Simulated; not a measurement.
**Preparing AlN (P6_3mc) as a host crystal**

Aim: the runs on the perfect crystal AlN (P6_3mc) that a defect calculation needs first.

Calculated with an electronic-structure code; plane-wave PAW DFT, r2SCAN; relaxation of the defect-free supercell in its symmetry; PAW set soft_1, in the first sound run; inputs show where later runs differ.

## (1) Starting point

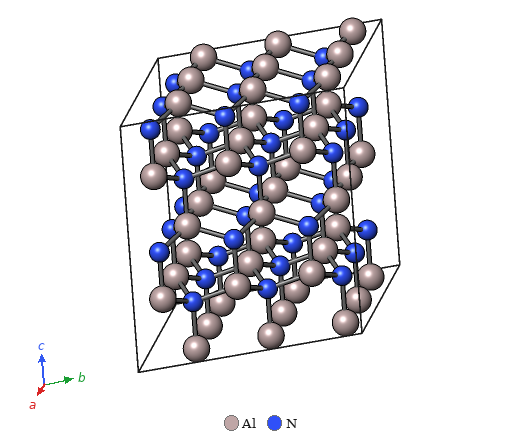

The cell as given, slightly off an axis (aluminium light grey, nitrogen blue). Some periodic images of atoms are drawn too.

The cell holds 72 atoms: 36 Al and 36 N. Cell: a = 9.320 Å, b = 9.320 Å, c = 9.956 Å, α = 90.0°, β = 90.0°, γ = 120.0°.

Structure file:

```xyz
72
Lattice="9.3196 0.0000 0.0000 -4.6598 8.0710 0.0000 0.0000 0.0000 9.9565" Properties=species:S:1:pos:R:3 pbc="T T T"
Al    1.5533    0.8968    2.4852
Al    0.0000    1.7936    4.9743
N     1.5533    0.8968    4.3848
N     0.0000    1.7936    1.8957
Al    1.5533    0.8968    7.4634
Al    0.0000    1.7936    9.9525
N     1.5533    0.8968    9.3631
N     0.0000    1.7936    6.8739
Al    0.0000    3.5871    2.4852
Al   -1.5533    4.4839    4.9743
N     0.0000    3.5871    4.3848
N    -1.5533    4.4839    1.8957
Al    0.0000    3.5871    7.4634
Al   -1.5533    4.4839    9.9525
N     0.0000    3.5871    9.3631
N    -1.5533    4.4839    6.8739
Al   -1.5533    6.2774    2.4852
Al   -3.1065    7.1742    4.9743
N    -1.5533    6.2774    4.3848
N    -3.1065    7.1742    1.8957
Al   -1.5533    6.2774    7.4634
Al   -3.1065    7.1742    9.9525
N    -1.5533    6.2774    9.3631
N    -3.1065    7.1742    6.8739
Al    4.6598    0.8968    2.4852
Al    3.1065    1.7936    4.9743
N     4.6598    0.8968    4.3848
N     3.1065    1.7936    1.8957
Al    4.6598    0.8968    7.4634
Al    3.1065    1.7936    9.9525
N     4.6598    0.8968    9.3631
N     3.1065    1.7936    6.8739
Al    3.1065    3.5871    2.4852
Al    1.5533    4.4839    4.9743
N     3.1065    3.5871    4.3848
N     1.5533    4.4839    1.8957
Al    3.1065    3.5871    7.4634
Al    1.5533    4.4839    9.9525
N     3.1065    3.5871    9.3631
N     1.5533    4.4839    6.8739
Al    1.5533    6.2774    2.4852
Al    0.0000    7.1742    4.9743
N     1.5533    6.2774    4.3848
N     0.0000    7.1742    1.8957
Al    1.5533    6.2774    7.4634
Al    0.0000    7.1742    9.9525
N     1.5533    6.2774    9.3631
N     0.0000    7.1742    6.8739
Al    7.7663    0.8968    2.4852
Al    6.2130    1.7936    4.9743
N     7.7663    0.8968    4.3848
N     6.2130    1.7936    1.8957
Al    7.7663    0.8968    7.4634
Al    6.2130    1.7936    9.9525
N     7.7663    0.8968    9.3631
N     6.2130    1.7936    6.8739
Al    6.2130    3.5871    2.4852
Al    4.6598    4.4839    4.9743
N     6.2130    3.5871    4.3848
N     4.6598    4.4839    1.8957
Al    6.2130    3.5871    7.4634
Al    4.6598    4.4839    9.9525
N     6.2130    3.5871    9.3631
N     4.6598    4.4839    6.8739
Al    4.6598    6.2774    2.4852
Al    3.1065    7.1742    4.9743
N     4.6598    6.2774    4.3848
N     3.1065    7.1742    1.8957
Al    4.6598    6.2774    7.4634
Al    3.1065    7.1742    9.9525
N     4.6598    6.2774    9.3631
N     3.1065    7.1742    6.8739
```

## (2) Defect free supercell relaxed in its symmetry

This cell, the one that will hold the defects, is built from the relaxed host. Its coarser k-points can move the atoms a little, so it is relaxed from the symmetric sites, as the reference for the test of stability.

File pristine.symmetric/input.yaml:

```yaml
crystal:
  lattice:
    - [9.3195655359, 8.6e-08, 0.0]
    - [-4.6597828424, 8.0709804634, 0.0]
    - [0.0, 0.0, 9.956477719]
  atoms:
    - { symbol: Al, position: [0.2222222222, 0.1111111111, 0.2496016674] }
    - { symbol: Al, position: [0.1111111111, 0.2222222222, 0.4996016674] }
    - { symbol: "N", position: [0.2222222222, 0.1111111111, 0.4403983326] }
    - { symbol: "N", position: [0.1111111111, 0.2222222222, 0.1903983326] }
    - { symbol: Al, position: [0.2222222222, 0.1111111111, 0.7496016674] }
    - { symbol: Al, position: [0.1111111111, 0.2222222222, 0.9996016674] }
    - { symbol: "N", position: [0.2222222222, 0.1111111111, 0.9403983326] }
    - { symbol: "N", position: [0.1111111111, 0.2222222222, 0.6903983326] }
    - { symbol: Al, position: [0.2222222222, 0.4444444444, 0.2496016674] }
    - { symbol: Al, position: [0.1111111111, 0.5555555556, 0.4996016674] }
    - { symbol: "N", position: [0.2222222222, 0.4444444444, 0.4403983326] }
    - { symbol: "N", position: [0.1111111111, 0.5555555556, 0.1903983326] }
    - { symbol: Al, position: [0.2222222222, 0.4444444444, 0.7496016674] }
    - { symbol: Al, position: [0.1111111111, 0.5555555556, 0.9996016674] }
    - { symbol: "N", position: [0.2222222222, 0.4444444444, 0.9403983326] }
    - { symbol: "N", position: [0.1111111111, 0.5555555556, 0.6903983326] }
    - { symbol: Al, position: [0.2222222222, 0.7777777778, 0.2496016674] }
    - { symbol: Al, position: [0.1111111111, 0.8888888889, 0.4996016674] }
    - { symbol: "N", position: [0.2222222222, 0.7777777778, 0.4403983326] }
    - { symbol: "N", position: [0.1111111111, 0.8888888889, 0.1903983326] }
    - { symbol: Al, position: [0.2222222222, 0.7777777778, 0.7496016674] }
    - { symbol: Al, position: [0.1111111111, 0.8888888889, 0.9996016674] }
    - { symbol: "N", position: [0.2222222222, 0.7777777778, 0.9403983326] }
    - { symbol: "N", position: [0.1111111111, 0.8888888889, 0.6903983326] }
    - { symbol: Al, position: [0.5555555556, 0.1111111111, 0.2496016674] }
    - { symbol: Al, position: [0.4444444444, 0.2222222222, 0.4996016674] }
    - { symbol: "N", position: [0.5555555556, 0.1111111111, 0.4403983326] }
    - { symbol: "N", position: [0.4444444444, 0.2222222222, 0.1903983326] }
    - { symbol: Al, position: [0.5555555556, 0.1111111111, 0.7496016674] }
    - { symbol: Al, position: [0.4444444444, 0.2222222222, 0.9996016674] }
    - { symbol: "N", position: [0.5555555556, 0.1111111111, 0.9403983326] }
    - { symbol: "N", position: [0.4444444444, 0.2222222222, 0.6903983326] }
    - { symbol: Al, position: [0.5555555556, 0.4444444444, 0.2496016674] }
    - { symbol: Al, position: [0.4444444444, 0.5555555556, 0.4996016674] }
    - { symbol: "N", position: [0.5555555556, 0.4444444444, 0.4403983326] }
    - { symbol: "N", position: [0.4444444444, 0.5555555556, 0.1903983326] }
    - { symbol: Al, position: [0.5555555556, 0.4444444444, 0.7496016674] }
    - { symbol: Al, position: [0.4444444444, 0.5555555556, 0.9996016674] }
    - { symbol: "N", position: [0.5555555556, 0.4444444444, 0.9403983326] }
    - { symbol: "N", position: [0.4444444444, 0.5555555556, 0.6903983326] }
    - { symbol: Al, position: [0.5555555556, 0.7777777778, 0.2496016674] }
    - { symbol: Al, position: [0.4444444444, 0.8888888889, 0.4996016674] }
    - { symbol: "N", position: [0.5555555556, 0.7777777778, 0.4403983326] }
    - { symbol: "N", position: [0.4444444444, 0.8888888889, 0.1903983326] }
    - { symbol: Al, position: [0.5555555556, 0.7777777778, 0.7496016674] }
    - { symbol: Al, position: [0.4444444444, 0.8888888889, 0.9996016674] }
    - { symbol: "N", position: [0.5555555556, 0.7777777778, 0.9403983326] }
    - { symbol: "N", position: [0.4444444444, 0.8888888889, 0.6903983326] }
    - { symbol: Al, position: [0.8888888889, 0.1111111111, 0.2496016674] }
    - { symbol: Al, position: [0.7777777778, 0.2222222222, 0.4996016674] }
    - { symbol: "N", position: [0.8888888889, 0.1111111111, 0.4403983326] }
    - { symbol: "N", position: [0.7777777778, 0.2222222222, 0.1903983326] }
    - { symbol: Al, position: [0.8888888889, 0.1111111111, 0.7496016674] }
    - { symbol: Al, position: [0.7777777778, 0.2222222222, 0.9996016674] }
    - { symbol: "N", position: [0.8888888889, 0.1111111111, 0.9403983326] }
    - { symbol: "N", position: [0.7777777778, 0.2222222222, 0.6903983326] }
    - { symbol: Al, position: [0.8888888889, 0.4444444444, 0.2496016674] }
    - { symbol: Al, position: [0.7777777778, 0.5555555556, 0.4996016674] }
    - { symbol: "N", position: [0.8888888889, 0.4444444444, 0.4403983326] }
    - { symbol: "N", position: [0.7777777778, 0.5555555556, 0.1903983326] }
    - { symbol: Al, position: [0.8888888889, 0.4444444444, 0.7496016674] }
    - { symbol: Al, position: [0.7777777778, 0.5555555556, 0.9996016674] }
    - { symbol: "N", position: [0.8888888889, 0.4444444444, 0.9403983326] }
    - { symbol: "N", position: [0.7777777778, 0.5555555556, 0.6903983326] }
    - { symbol: Al, position: [0.8888888889, 0.7777777778, 0.2496016674] }
    - { symbol: Al, position: [0.7777777778, 0.8888888889, 0.4996016674] }
    - { symbol: "N", position: [0.8888888889, 0.7777777778, 0.4403983326] }
    - { symbol: "N", position: [0.7777777778, 0.8888888889, 0.1903983326] }
    - { symbol: Al, position: [0.8888888889, 0.7777777778, 0.7496016674] }
    - { symbol: Al, position: [0.7777777778, 0.8888888889, 0.9996016674] }
    - { symbol: "N", position: [0.8888888889, 0.7777777778, 0.9403983326] }
    - { symbol: "N", position: [0.7777777778, 0.8888888889, 0.6903983326] }
basis:
  ecutwfc: 500
  xc_grid: 2
hamiltonian:
  xc: r2scan
  pseudopotentials: { kind: paw, paw: { folder: soft_1 } }
kpoints:
  mp_grid: { grid: [1, 1, 1] }
scf:
  occupations: { method: fermi_dirac, width: 0.01 }
  max_iter: 100
  lower_state_search: "off"
output:
  forces: true
relax:
  f_tol: 0.015
  max_steps: 60
  escape_saddle: false
checkpoint:
  write: "../pristine.symmetric.run"
  compress: false
  write_wavefunctions: false
  write_every: 100000
```

The run is started by

```console
> dft run input.yaml --threads 8 --pin off --max-ram 18841MiB --backend cpu --events-out ev --progress --plain --runs-dir out
```

Numbers of over 12 decimals in the logs are rounded to 6 here.

Log:

```text
[... repeated set-up lines and file paths are left out, and long positions are rounded to six places ...]
Engine: dft, aarch64-unknown-linux-gnu
Pseudopotentials: kind: paw
Pseudopotential: Al, paw, valence charge 3, recommended cutoff 500 eV (meta_gga), soft_1/Al.paw
Pseudopotential: N, paw, valence charge 5, recommended cutoff 500 eV (meta_gga), soft_1/N.paw
Functional definition: r2SCAN
  parameter k0 = 0.174
  parameter k1 = 0.065
  parameter a1 = 4.9479
  exchange = r2scan_x(k0 = k0, k1 = k1, a1 = a1)
  correlation = r2scan_c
Crystal: 72 atoms, lattice volume = 748.907 Å³
Basis set: ecut = 500 eV, 18913 PW (Γ), exchange–correlation on 144×144×150 points (8 copies of the dense FFT grid, shifted against one another)
Bands: 216, of which v1, the nominal top of the filled ones, is band 144 counted from 1 (143 counted from 0)
Symmetry: 216 space group operations
Space group: P63mc (ITA 186), of the structure as read, at distance tolerance 9.1e-5 Å
k-points: 1
Non-local potential: Al, projectors of the file, l = 0: 2, l = 1: 2, l = 2: 1
Non-local potential: N, projectors of the file, l = 0: 2, l = 1: 2, l = 2: 1
PAW form: soft (Blöchl's): semilocal exchange-correlation on the pseudo side does not see the compensation charge
PAW frozen core: Al, regenerated for the run's functional (the file was generated under x = pbe(κ = 0.804, μ = 0.219515), c = pbe(β = 0.066725))
PAW frozen core: N, regenerated for the run's functional (the file was generated under x = pbe(κ = 0.804, μ = 0.219515), c = pbe(β = 0.066725))
PAW one-centre angular grid: Al, 302 points (default); XC on 160 Gauss nodes
PAW one-centre angular grid: N, 302 points (default); XC on 160 Gauss nodes
Initial density: superposition of atomic densities (chi_scale 0.1, normalization cell, long waves kept (reshape's long-wave potential 0.00 eV rms))
Initial wavefunctions: pseudopotential atomic-orbital guess
Functional: x = r2scan, c = r2scan; τ floored in thin density (d = 2e-4 eV/Å³)
SCF iter   1: F=-33348.480444 eV  HF=-33460.899174 eV  |F-HF|=1.12e2  |Δ(HF+E_count)|=         —  Δρ=1.37e-1  dr2=1.73e2  dr2_τ=2.01e1  ethr=3.10e-3  ⟨swp⟩=6.0  Hψ=862  notcnv=0  defer=25
preconditioner: auto → Resta (q_TF=auto, 2.327 Å⁻¹)  ε∞=3.3  [insulator: Δε(μ)=5.688 eV  Ē_g=15.195 eV  σ=0.010 eV  W_gap=1.00  n_scr=156 (ndim 8)  ℏωp=23.0 eV  f_vac=0.000  D(μ)=0.00/eV (n_scr^D=0)  ε∞_Penn≈3.3]
SCF iter   2: F=-33421.116261 eV  HF=-33418.022264 eV  |F-HF|=3.09e0  |Δ(HF+E_count)|=    4.29e1  Δρ=4.79e-2  dr2=1.21e1  dr2_τ=3.73e0  ethr=3.10e-3  ⟨swp⟩=3.0  Hψ=468  notcnv=0  defer=67
SCF iter   3: F=-33422.306123 eV  HF=-33422.155389 eV  |F-HF|=1.51e-1  |Δ(HF+E_count)|=    4.13e0  Δρ=2.45e-2  dr2=2.89e0  dr2_τ=1.56e-1  ethr=3.10e-3  ⟨swp⟩=3.0  Hψ=336  notcnv=0  defer=17
automatic band count: iteration 3 solves 166 bands in place of 216: the levels show a gap, and the empty bands left out lie too high to hold charge; the band table lists the bands solved (type scf.n_extra_bands for more)
SCF iter   4: F=-33422.460781 eV  HF=-33422.471787 eV  |F-HF|=1.10e-2  |Δ(HF+E_count)|=   3.16e-1  Δρ=2.16e-3  dr2=2.79e-2  dr2_τ=2.58e-3  ethr=1.00e-3  ⟨swp⟩=3.0  Hψ=301  notcnv=0  defer=17
SCF iter   5: F=-33422.470050 eV  HF=-33422.470386 eV  |F-HF|=3.36e-4  |Δ(HF+E_count)|=   1.40e-3  Δρ=3.77e-4  dr2=1.37e-3  dr2_τ=4.57e-5  ethr=9.67e-6  ⟨swp⟩=3.0  Hψ=303  notcnv=0  defer=17
SCF iter   6: F=-33422.470105 eV  HF=-33422.470113 eV  |F-HF|=8.20e-6  |Δ(HF+E_count)|=   2.73e-4  Δρ=5.86e-5  dr2=2.12e-5  dr2_τ=1.12e-6  ethr=4.76e-7  ⟨swp⟩=2.0  Hψ=279  notcnv=0  defer=17
SCF iter   7: F=-33422.470111 eV  HF=-33422.470111 eV  |F-HF|=9.75e-9  |Δ(HF+E_count)|=   2.18e-6  Δρ=2.39e-6  dr2=4.21e-8  dr2_τ=2.36e-9  ethr=1.95e-9  ⟨swp⟩=4.0  Hψ=528  notcnv=0
SCF 1 converged in 7 iterations: F = -33422.470111 eV  dr2 = 4.21e-8
  greatest PAW one-centre occupation: 0.795 electrons in one spin orbital (limit 2), on the N atom at site 71 (counted from 0), in its partial waves of l = 0
relax step   1: F+E_penalty+E_count = -33422.47011077 eV  Δ(F+E_penalty+E_count) = +0.000e0 eV  max|allowed force component| = 6.928e-2 eV/Å  Δτ_max = 0.0000 Å  (7 SCF iters, dr2 threshold 5.63e-6 eV, accepted)
[...]
relax step   2: F+E_penalty+E_count = -33422.47318607 eV  Δ(F+E_penalty+E_count) = -3.075e-3 eV  max|allowed force component| = 5.068e-2 eV/Å  Δτ_max = 0.0007 Å  (4 SCF iters, dr2 threshold 3.00e-7 eV, accepted)
[...]
relax step   3: F+E_penalty+E_count = -33422.47676558 eV  Δ(F+E_penalty+E_count) = -3.580e-3 eV  max|allowed force component| = 6.671e-4 eV/Å  Δτ_max = 0.0019 Å  (5 SCF iters, accepted)
iter 1 solved again at ethr=1.97e-11 eV; its pass at ethr=3.10e-3 eV (dr2=5.69e-8 eV) is discarded
SCF iter   1: F=-33422.476766 eV  HF=-33422.476766 eV  |F-HF|=3.53e-8  |Δ(HF+E_count)|=         —  Δρ=2.88e-6  dr2=5.80e-8  dr2_τ=7.49e-9  ethr=1.97e-11  ⟨swp⟩=1.0  Hψ=832  notcnv=0  defer=58
SCF iter   2: F=-33422.476766 eV  HF=-33422.476766 eV  |F-HF|=1.27e-9  |Δ(HF+E_count)|=   1.50e-8  Δρ=9.92e-7  dr2=7.71e-9  dr2_τ=9.22e-10  ethr=1.97e-11  ⟨swp⟩=3.0  Hψ=507  notcnv=0
SCF 4 converged in 2 iterations: F = -33422.476766 eV  dr2 = 7.71e-9
SCF converged after 2 iterations
Free energy (F): -33422.476766 eV
[...]
E_core_change = -3.228224  (= ΣΔE_core)
  E_smearing   = -0.000000  (= −TS)
  E_closure    = -0.000000  (closes the sum)
  Σ components = -33422.476766   (vs F -33422.476766, Δ=0.00e0)
--- Forces (eV/Å), atoms counted from 1 ---
  atom   1  Al    -0.00000000    -0.00000000    -0.00068322
  atom   2  Al     0.00000000     0.00000000    -0.00068322
  atom   3  N     -0.00000000     0.00000000     0.00063610
  atom   4  N      0.00000000     0.00000000     0.00063610
  atom   5  Al    -0.00000000    -0.00000000    -0.00068322
  atom   6  Al     0.00000000     0.00000000    -0.00068322
  atom   7  N     -0.00000000     0.00000000     0.00063610
  atom   8  N      0.00000000     0.00000000     0.00063610
  atom   9  Al    -0.00000000    -0.00000000    -0.00068322
  atom  10  Al     0.00000000     0.00000000    -0.00068322
  atom  11  N     -0.00000000    -0.00000000     0.00063610
  atom  12  N      0.00000000     0.00000000     0.00063610
  atom  13  Al    -0.00000000    -0.00000000    -0.00068322
  atom  14  Al     0.00000000     0.00000000    -0.00068322
  atom  15  N     -0.00000000    -0.00000000     0.00063610
  atom  16  N      0.00000000    -0.00000000     0.00063610
  atom  17  Al    -0.00000000    -0.00000000    -0.00068322
  atom  18  Al     0.00000000     0.00000000    -0.00068322
  atom  19  N     -0.00000000    -0.00000000     0.00063610
  atom  20  N      0.00000000    -0.00000000     0.00063610
  atom  21  Al    -0.00000000     0.00000000    -0.00068322
  atom  22  Al     0.00000000     0.00000000    -0.00068322
  atom  23  N     -0.00000000     0.00000000     0.00063610
  atom  24  N      0.00000000     0.00000000     0.00063610
[...]
atom  65  Al    -0.00000000    -0.00000000    -0.00068322
  atom  66  Al     0.00000000     0.00000000    -0.00068322
  atom  67  N     -0.00000000    -0.00000000     0.00063610
  atom  68  N      0.00000000     0.00000000     0.00063610
  atom  69  Al    -0.00000000     0.00000000    -0.00068322
  atom  70  Al     0.00000000     0.00000000    -0.00068322
  atom  71  N     -0.00000000     0.00000000     0.00063610
  atom  72  N     -0.00000000     0.00000000     0.00063610
  max |Σ_I F_I| component: 1.70e-3 eV/Å
--- Relaxed structure (3 steps of the walk, 3 accepted, 0 SCFs on fresh bases) ---
  F+E_penalty+E_count = -33422.47676558 eV   max|allowed force component| = 6.671e-4 eV/Å
  atoms:
    - { symbol: Al, position: [0.222222, 0.111111, 0.249335] }
    - { symbol: Al, position: [0.111111, 0.222222, 0.499335] }
    - { symbol: N, position: [0.222222, 0.111111, 0.440665] }
    - { symbol: N, position: [0.111111, 0.222222, 0.190665] }
    - { symbol: Al, position: [0.222222, 0.111111, 0.749335] }
    - { symbol: Al, position: [0.111111, 0.222222, 0.999335] }
    - { symbol: N, position: [0.222222, 0.111111, 0.940665] }
    - { symbol: N, position: [0.111111, 0.222222, 0.690665] }
    - { symbol: Al, position: [0.222222, 0.444444, 0.249335] }
    - { symbol: Al, position: [0.111111, 0.555556, 0.499335] }
    - { symbol: N, position: [0.222222, 0.444444, 0.440665] }
    - { symbol: N, position: [0.111111, 0.555556, 0.190665] }
    - { symbol: Al, position: [0.222222, 0.444444, 0.749335] }
    - { symbol: Al, position: [0.111111, 0.555556, 0.999335] }
    - { symbol: N, position: [0.222222, 0.444444, 0.940665] }
    - { symbol: N, position: [0.111111, 0.555556, 0.690665] }
    - { symbol: Al, position: [0.222222, 0.777778, 0.249335] }
    - { symbol: Al, position: [0.111111, 0.888889, 0.499335] }
    - { symbol: N, position: [0.222222, 0.777778, 0.440665] }
    - { symbol: N, position: [0.111111, 0.888889, 0.190665] }
    - { symbol: Al, position: [0.222222, 0.777778, 0.749335] }
    - { symbol: Al, position: [0.111111, 0.888889, 0.999335] }
    - { symbol: N, position: [0.222222, 0.777778, 0.940665] }
    - { symbol: N, position: [0.111111, 0.888889, 0.690665] }
    - { symbol: Al, position: [0.555556, 0.111111, 0.249335] }
    - { symbol: Al, position: [0.444444, 0.222222, 0.499335] }
    - { symbol: N, position: [0.555556, 0.111111, 0.440665] }
    - { symbol: N, position: [0.444444, 0.222222, 0.190665] }
    - { symbol: Al, position: [0.555556, 0.111111, 0.749335] }
    - { symbol: Al, position: [0.444444, 0.222222, 0.999335] }
    - { symbol: N, position: [0.555556, 0.111111, 0.940665] }
    - { symbol: N, position: [0.444444, 0.222222, 0.690665] }
    - { symbol: Al, position: [0.555556, 0.444444, 0.249335] }
    - { symbol: Al, position: [0.444444, 0.555556, 0.499335] }
    - { symbol: N, position: [0.555556, 0.444444, 0.440665] }
    - { symbol: N, position: [0.444444, 0.555556, 0.190665] }
    - { symbol: Al, position: [0.555556, 0.444444, 0.749335] }
    - { symbol: Al, position: [0.444444, 0.555556, 0.999335] }
    - { symbol: N, position: [0.555556, 0.444444, 0.940665] }
    - { symbol: N, position: [0.444444, 0.555556, 0.690665] }
    - { symbol: Al, position: [0.555556, 0.777778, 0.249335] }
    - { symbol: Al, position: [0.444444, 0.888889, 0.499335] }
    - { symbol: N, position: [0.555556, 0.777778, 0.440665] }
    - { symbol: N, position: [0.444444, 0.888889, 0.190665] }
    - { symbol: Al, position: [0.555556, 0.777778, 0.749335] }
    - { symbol: Al, position: [0.444444, 0.888889, 0.999335] }
    - { symbol: N, position: [0.555556, 0.777778, 0.940665] }
    - { symbol: N, position: [0.444444, 0.888889, 0.690665] }
[...]
- { symbol: Al, position: [0.888889, 0.444444, 0.249335] }
    - { symbol: Al, position: [0.777778, 0.555556, 0.499335] }
    - { symbol: N, position: [0.888889, 0.444444, 0.440665] }
    - { symbol: N, position: [0.777778, 0.555556, 0.190665] }
    - { symbol: Al, position: [0.888889, 0.444444, 0.749335] }
    - { symbol: Al, position: [0.777778, 0.555556, 0.999335] }
    - { symbol: N, position: [0.888889, 0.444444, 0.940665] }
    - { symbol: N, position: [0.777778, 0.555556, 0.690665] }
    - { symbol: Al, position: [0.888889, 0.777778, 0.249335] }
    - { symbol: Al, position: [0.777778, 0.888889, 0.499335] }
    - { symbol: N, position: [0.888889, 0.777778, 0.440665] }
    - { symbol: N, position: [0.777778, 0.888889, 0.190665] }
    - { symbol: Al, position: [0.888889, 0.777778, 0.749335] }
    - { symbol: Al, position: [0.777778, 0.888889, 0.999335] }
    - { symbol: N, position: [0.888889, 0.777778, 0.940665] }
    - { symbol: N, position: [0.777778, 0.888889, 0.690665] }
[key lines of the parts left out:]
Fermi energy:    9.409794 eV
```

Run time: 7.5 s. Hardware: 8 threads of Arm Neoverse V2, shared host; peak memory 1.1 GiB; 49 s of CPU time.

No atom moved by 0.005 Å in the relaxation.

(Continued in part 2 of 3.)

[Logs are printed without paths, hosts, clocks, repeated set-up lines and the standing remarks that a program may print on its own settings, such as how far it seeks lower states.]

[Hosts, paths, dates, database ids (printed as entryN), source tags and the programs' standing remarks are cut or masked in the printed files.]

[Runs of the host that timed out are not shown.]

[For some hosts the program warned that the k-mesh of the response run may be too coarse for force constants and the static dielectric constant; such warnings are not always shown.]
